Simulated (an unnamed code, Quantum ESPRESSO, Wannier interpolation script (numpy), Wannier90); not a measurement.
# Do two codes agree on the Hall response of TaW?, part 2 of 2

The same cell of TaW goes through two programs. Which numbers are robust?

unnamed code, and Quantum ESPRESSO with Wannier90; PBE, plane waves, spinors with spin–orbit coupling; Wannier interpolation.

So far. Step 4 (Berry-phase sums): On the meshes from coarse to fine the spin Hall component z:xy at 100 K reads -484, -501 and -520 (hbar/e) S/cm. The last step changes it by about 4 %, in the same direction as the step before and not much less, so it is still drifting. Step 5 (The state with spin–orbit coupling, Quantum ESPRESSO): The run, held to time reversal, converged; its Fermi energy lies at 20.11 eV on this program's zero.

## (9) Interpolation on dense meshes

Level of this step: Wannier interpolation of PBE plane-wave DFT on spinors with spin-orbit coupling, PseudoDojo norm-conserving fully relativistic potentials; rigid bands, intrinsic parts (Wannier interpolation script (numpy)).

The same sums are made on Wannier90's model.

A script takes Wannier90's subspace and gauge as they are, with no iterations of its own, and reads the exact spin matrices. Pairs of states closer than 0.02 eV are damped in the spin and orbital sums (the key broadening serves the optics alone). Meshes are rounded to multiples of the Wannier mesh, and the results are averaged over the point group, which imposes its zeros and equalities. 

Contents of berry.in:

```
seed = w
model = wannier90
reduce_mesh = true
fermi_energy = 20.11339
temperature = 100
threads = 2
electrons = 11
meshes = 20 20 12  40 40 24  60 60 36
outer_window = 11.56 61.29
frozen_window = 11.56 23.11
broadening = 0.1
```

On the command line:

```sh
> python berry.py berry.in
```

The log of the run:

```text
Wannier interpolation of Berry-phase quantities

 bands 74, functions 36, k-points 75 (5 5 3), neighbours 8
 states in the outer window: 68 to 72; frozen: 10 to 18
 subspace: Omega_I = 33.9341 A^2 [...]; least singular value of the projections 3.48e-02; [...]; share on the trial orbitals 0.9601
 total spread 40.5915 A^2
   n      centre (A)                     spread (A^2)
   1    0.0005   -0.7141   -0.6390     1.0982
   2    0.9056   -0.0004    0.0001     1.1737
   3    0.0002    0.7144    0.6393     1.0963
   4    0.0002   -0.7137    0.6382     1.0978
   5    0.9052   -0.0002    0.0000     1.1850
   6    0.0002   -0.7130   -0.6391     1.0975
[...]
sums are averaged over 16 operations of the point group (8 with time reversal)
 Fermi level of the model for 11 electrons at 100 K: 20.1456 eV (+32 meV from the typed one)
 model ready after 16 s

 anomalous Hall conductivity at the Fermi level (S/cm)
   mesh            T = 0: yz          zx          xy    |  T: yz          zx          xy       seconds   points summed
   20   20   12          0.0         0.0         0.0  |         0.0         0.0         0.0      12.3      4800
   40   40   24          0.0         0.0         0.0  |         0.0         0.0         0.0      20.1      7875
   60   60   36          0.0         0.0         0.0  |         0.0         0.0         0.0      56.8     22575
 mesh 20 20 12: spin Hall z:xy x:yz y:zx    -435.4    -526.1    -577.0; orbital    4048.2    4492.2    4557.9; Nernst   0.000   0.000   0.000
 mesh 40 40 24: spin Hall z:xy x:yz y:zx    -456.3    -620.8    -573.1; orbital    4051.2    4546.5    4553.0; Nernst   0.000   0.000   0.000
 mesh 60 60 36: spin Hall z:xy x:yz y:zx    -479.0    -596.1    -564.6; orbital    4057.5    4576.2    4556.4; Nernst   0.000   0.000   0.000
 largest part removed by the averaging on the shifted mesh 20 20 12 (noise of model and mesh): ahc 15, shc 35, ohc 145

 at the Fermi level, T = 100 K: states below 10.998, density of states 1.542 /eV a cell
[...]
plasma energies xx yy zz (eV):    7.396    7.385    7.550
[...]
spin Hall conductivity ((hbar/e) S/cm); rows current, columns field
   x         0.0        0.0        0.0
             0.0        0.0     -596.1
             0.0      505.0        0.0
   y         0.0        0.0      719.6
             0.0        0.0        0.0
          -564.6        0.0        0.0
   z         0.0     -479.0        0.0
           740.6        0.0        0.0
             0.0        0.0        0.0
 orbital (atom-centred) Hall conductivity ((hbar/e) S/cm); rows current, columns field
   x         0.0        0.0        0.0
             0.0        0.0     4576.2
             0.0    -4915.6        0.0
   y         0.0        0.0    -4276.9
             0.0        0.0        0.0
          4556.4        0.0        0.0
   z         0.0     4057.5        0.0
         -4446.5        0.0        0.0
             0.0        0.0        0.0
[...]
done after 105 s
```

Run time: 1.8 min. Hardware: 2 threads of Arm Neoverse N1, shared host; peak memory 0.43 GiB; 3.4 min of CPU time.

Counting electrons on the dense mesh moves the Fermi energy by +32 meV from the typed one; the mesh and smearing of the self-consistent run and the miss of the model all enter. All sums of the script use the moved value.

The model follows the run's bands within 1.5 eV of the Fermi energy to 42 meV r.m.s. and 188 meV at worst, inside the 50 and 400 meV that were set as limits.

On the meshes from coarse to fine the spin Hall component z:xy at 100 K reads -435, -456 and -479 (hbar/e) S/cm. The last step changes it by about 5 %, in the same direction as the step before and not much less, so it is still drifting.

## (10) Side by side

Potentials: PAW in the unnamed code, norm-conserving in Quantum ESPRESSO. Cutoffs 420 and 857.2 eV, self-consistent meshes 8×8×5 and 10×10×6, smearing 0.05 and 0.136 eV.

```csv
quantity,unnamed code,Quantum ESPRESSO
spin Hall conductivity ((hbar/e) S/cm),-520,-479
"miss along the path near the Fermi energy, r.m.s. (eV)",0.04575,0.0423
```

The runs together, line y:zx. Spin Hall conductivity, y:zx against shift of the Fermi energy, zero at the neutral filling; values in (hbar/e) S/cm:

```csv
shift of the Fermi energy (eV),unnamed code,Quantum ESPRESSO
-1.50,-354,-355
-1.25,-714,-639
-1.00,-861,-728
-0.75,59.2,135
-0.50,-76.5,-23.1
-0.25,-250,-267
0.00,-510,-565
0.25,-997,-934
0.50,-1172,-1191
0.75,-823,-816
1.00,-976,-944
1.25,-766,-740
1.50,-701,-696
```

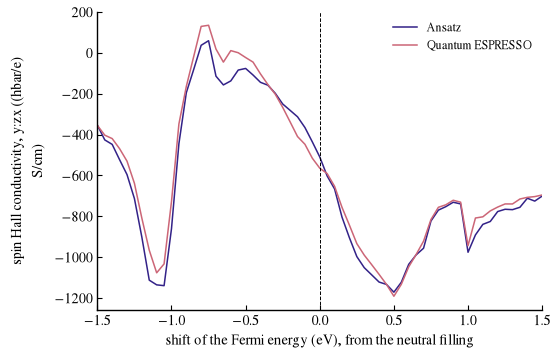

Spin Hall conductivity, y:zx against shift of the Fermi energy.

## (11) Size in conductance quanta

The volume an atom is 16.84 Å³, and its cube root, d = 2.56 Å, serves as a length scale. One conductance quantum over that length gives (e²/h)/d = 3.874×10⁻⁵ S / 2.56×10⁻⁸ cm = 1513 S/cm. The computed -479 (ħ/e) × S/cm is -0.32 of that. For a sample with a resistivity of 50 μΩ cm (σ = 2×10⁴ S/cm, a value assumed for the example) the spin Hall angle, θ = (2e/ħ) σ_s/σ, would be 2 × -479/20000 = -4.8 %; authors who leave out the factor 2 quote half of that.

## (12) Summary of results

| Quantity | Value |
| --- | --- |
| spin Hall conductivity, the unnamed code | -520 (hbar/e) S/cm |
| spin Hall conductivity, Quantum ESPRESSO | -479 (hbar/e) S/cm |

What this shows: The spin Hall conductivities, -520 and -479, differ by 7.9 % of the larger. Along the transition series the intrinsic spin Hall conductivity tends to be negative up to about seven s and d electrons an atom and positive beyond, following the sign of L·S. This crystal has 5.5, and its sign follows the trend. Over the scan the two curves (y:zx) lie furthest apart at a shift of -0.60 eV (-138 against 10.7), which is 12 % of the larger curve's peak. Both models are summed by one script on like meshes, so this tests the states and the Wannier functions, not the sum. The spin operators differ too: projected for the unnamed code, exact for Quantum ESPRESSO. postw90, at 0 K, on coarse meshes and at the typed Fermi energy (-32 meV from the one used above), gives a spin Hall component z:xy of -409 on 15×15×9; sums at 0 K on such meshes scatter, so these are rough checks. The orbital Hall values in the logs, 4087 and 4058, use the same shells but different trial orbitals. Only the intrinsic part is computed; wherever there are carriers, scattering adds side-jump and skew parts of either sign. The cell comes from a database of computed structures and need not be a phase that has been made.

[Logs and program files are shortened in this print: banners, set-up blocks, solver, clock and traceback lines can be left out without a mark of their own.]

[Logs are printed without paths, hosts, clocks, repeated set-up lines and the standing remarks that a program may print on its own settings, such as how far it seeks lower states.]

[Hosts, paths, dates, database ids (printed as entryN), source tags and the programs' standing remarks are cut or masked in the printed files.]

[Where a cell is said to come from a database of computed structures, the database is the Materials Project.]

[Lattice constants of own cells that a recipe calls measured were typed without a cited source.]

[This study's Quantum ESPRESSO runs used version 7.5.]
